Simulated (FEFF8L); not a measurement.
# Ni₃Sn₄: extended fine structure at the Ni K edge at several temperatures

Ni₃Sn₄ (space group C2/m, No. 12); a = 12.214 Å, b = 4.060 Å, c = 5.219 Å and β = 105.0°. The EXAFS of one Ni site was computed with FEFF from the structure: scattering paths within 5.5 Å, amplitude factor 0.9. Left: the oscillations, weighted by k². Right: the size of their Fourier transform over k from 3 to 14.5 1/Å. The nearest neighbours are two Ni at 2.65 Å, seven Sn at 2.65 to 2.77 Å, one Ni at 2.75 Å and two Ni at 4.06 Å.

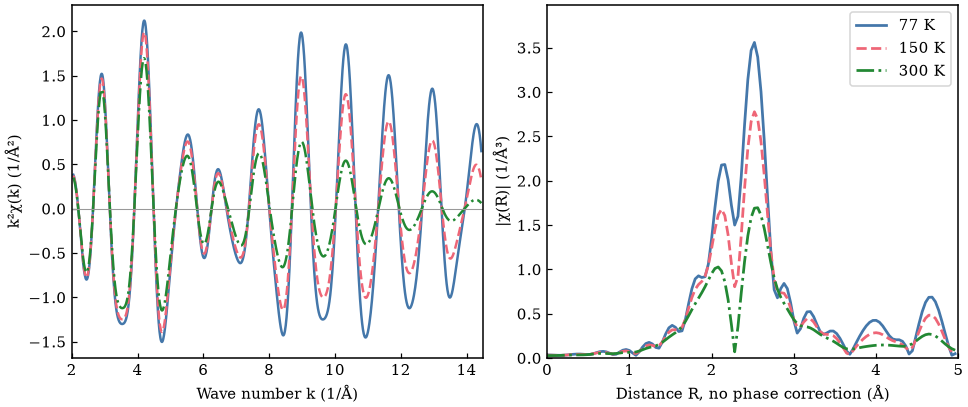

From 77 to 300 K the oscillations between 8 and 12 1/Å shrink to 35 % of their size, and the transform's peak at 2.51 Å, the highest at 77 K, to 48 %. The thermal motion of the atoms smears the distances, which damps the signal more the larger k is. Its size comes from a correlated Debye model with an assumed Debye temperature of 280 K, not from measured or computed vibrations. One Debye temperature serves for all pairs, so stiff bonds are damped too much and soft ones too little. One structure serves for all temperatures, so expansion and phase changes aren't included.

What the underlying runs cost (FEFF8L, Ni3Sn4, core hole full), all on 1 thread of Arm Neoverse V2, shared host:

| run | runs | wall time |
| --- | --- | --- |
| EXAFS paths | 1 | 8.2 s |
| EXAFS from stored paths | 2 | 0.06 s each |

Each time is that of one step. Some steps read the files of earlier runs, which need not all be listed here.
